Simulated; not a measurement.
Single-point calculation, with input and output: C$_{4}$H$_{4}$O

C$_{4}$H$_{4}$O, computed with UKS r2SCAN50-d3bjatm/def2-SVP.

The geometry comes from this level: PBE0-D4/def2-TZVP. Figures and captions count atoms from 1; the log counts them from 0 in places.

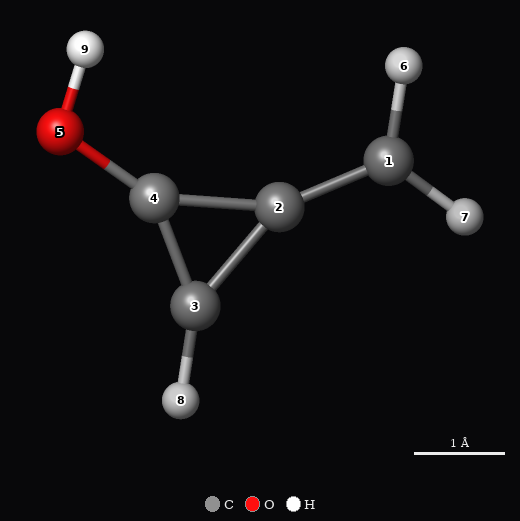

Fig. 1: The structure (ball-and-stick view, seen at a tilt; atoms are numbered from 1 in the order of the input). Bond lengths as drawn: C–C 1.31 to 1.45 Å, C–H 1.08 Å, C–O 1.32 Å and H–O 0.96 Å.

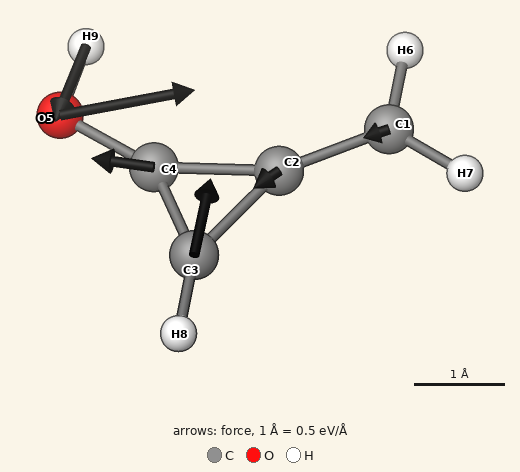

Fig. 2: Forces on the atoms as black arrows (ball-and-stick view, seen at a tilt; atoms are numbered from 1 in the order of the input); the smallest are left out. The largest act on O5 (0.77 eV/Å); H9 (0.53 eV/Å); C3 (0.53 eV/Å); C4 (0.37 eV/Å). The geometry is not a stationary point of this energy.

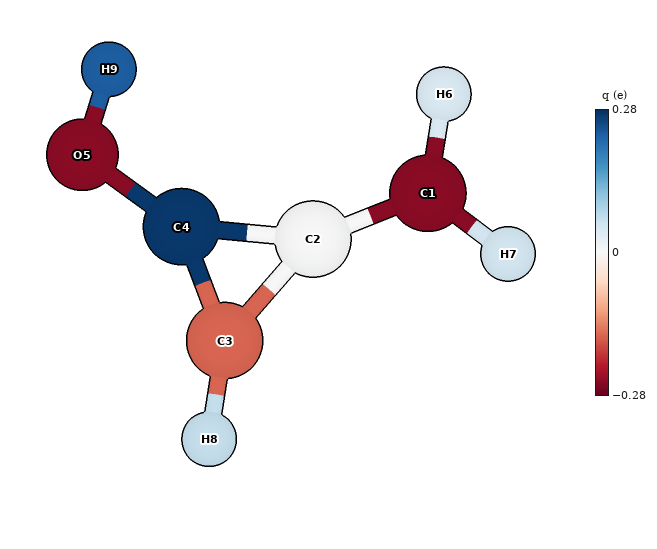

Fig. 3: Mulliken charges, as the colour of each atom (ball-and-stick view, seen on its broad side; atoms are numbered from 1 in the order of the input). By element: C −0.25 to +0.27, O −0.25 and H +0.04 to +0.23 e.

These pictures come from the run below.

The input
```yaml
crystal:
  periodic: [false, false, false]
  atoms:
    - {symbol: C, position_ang: [0.542485, 0.349341, -1.517390]}
    - {symbol: C, position_ang: [0.215654, -0.151768, -0.331052]}
    - {symbol: C, position_ang: [0.197806, -1.208231, 0.657966]}
    - {symbol: C, position_ang: [-0.388152, -0.069007, 0.950199]}
    - {symbol: O, position_ang: [-1.063692, 0.626346, 1.841965]}
    - {symbol: H, position_ang: [0.260456, 1.357704, -1.789934]}
    - {symbol: H, position_ang: [1.097214, -0.238530, -2.236172]}
    - {symbol: H, position_ang: [0.479786, -2.211845, 0.925847]}
    - {symbol: H, position_ang: [-1.253057, 1.499590, 1.481470]}
basis:
  gaussian: {orbitals: def2-SVP}
magnetization: {spin_polarized: true, initial_magnetization: 0}
hamiltonian: {xc: {name: r2SCAN50}, dispersion: d3bjatm}
scf: {lower_state_search: light}
output: {forces: true}
```

Command:
```bash
dft run in.yaml --threads 2 --pin off --events-out ev --progress --plain --max-ram 4352MiB
```

Output
```
Functional definition: r2SCAN50
  name "r2SCAN50"
  cite "Bursch, Neugebauer, Ehlert & Grimme, J. Chem. Phys. 156, 134105 (2022) doi:10.1063/5.0086040"
  cite "Furness, Kaplan, Ning, Perdew & Sun, J. Phys. Chem. Lett. 11, 8208 (2020) doi:10.1021/acs.jpclett.0c02405"
  cite "Furness, Kaplan, Ning, Perdew & Sun, J. Phys. Chem. Lett. 11, 9248 (2020) doi:10.1021/acs.jpclett.0c03077"
  parent r2scan
  parameter a = 0.5
  parameter k0 = 0.174
  parameter k1 = 0.065
  parameter a1 = 4.9479
  exchange = (1 - a)*r2scan_x(k0 = k0, k1 = k1, a1 = a1) + a*exact_x
  correlation = r2scan_c
918 factors; integrals over basis functions are off by at most 1.2e-3 eV
mean field evaluation 1: about -6243.1447 eV, gradient 2.8e1 eV
mean field evaluation 2: about -6245.0847 eV, gradient 2.1e1 eV
mean field evaluation 4: about -6246.9653 eV, gradient 1.1e0 eV
mean field evaluation 8: about -6246.9720 eV, gradient 2.6e-2 eV
mean field evaluation 16: about -6246.9720 eV, gradient 1.4e-5 eV
mean field -6246.97197609 eV, -229.5719857716 hartree, gradient 1.4e-5 eV, S^2 0.000000; 1 other end points of the search recorded, 0 dependent functions left out
the calculation of the forces begins
reference -6246.97198139 eV, -229.5719859665 hartree; 18, 18 occupied and 72, 72 virtual orbitals, 918 factors
Total energy: -6247.02751468 eV, -229.5740267772 hartree
Atom 0 at     0.542485     0.349341    -1.517390 Å, force    -0.039447    -0.053074     0.141017 eV/Å
Atom 1 at     0.215654    -0.151768    -0.331052 Å, force    -0.025521    -0.108961     0.144335 eV/Å
Atom 2 at     0.197806    -1.208231     0.657966 Å, force    -0.134375     0.490539    -0.137509 eV/Å
Atom 3 at    -0.388152    -0.069007     0.950199 Å, force    -0.166936     0.066761     0.318162 eV/Å
Atom 4 at    -1.063692     0.626346     1.841965 Å, force     0.259663     0.142473    -0.711867 eV/Å
Atom 5 at     0.260456     1.357704    -1.789934 Å, force    -0.013300     0.012189     0.018215 eV/Å
Atom 6 at     1.097214    -0.238530    -2.236172 Å, force     0.005763    -0.027082     0.012648 eV/Å
Atom 7 at     0.479786    -2.211845     0.925847 Å, force     0.015336    -0.042970     0.004453 eV/Å
Atom 8 at    -1.253057     1.499590     1.481470 Å, force     0.098817    -0.479876     0.210547 eV/Å
Dipole moment:    -0.159991     0.147820     0.225975 e Å
```

Results in brief

```json
{"quantity": "outcome", "value": "converged"}
{"quantity": "total energy", "value": "−6247.0275 eV"}
{"quantity": "mean-field energy", "value": "−6246.9720 eV"}
{"quantity": "dispersion energy", "value": "−0.0555 eV"}
{"quantity": "SCF solution under orbital rotations", "value": "stable"}
{"quantity": "largest force (length of the vector)", "value": "0.771 eV/Å"}
{"quantity": "dipole moment", "value": "1.51 D"}
{"quantity": "hardware", "value": "2 threads of Arm Neoverse V2, 23 GiB of memory available, shared host"}
{"quantity": "wall time", "value": "4.1 s (CPU time 7.8 s)"}
{"quantity": "peak memory", "value": "0.47 GiB"}
```
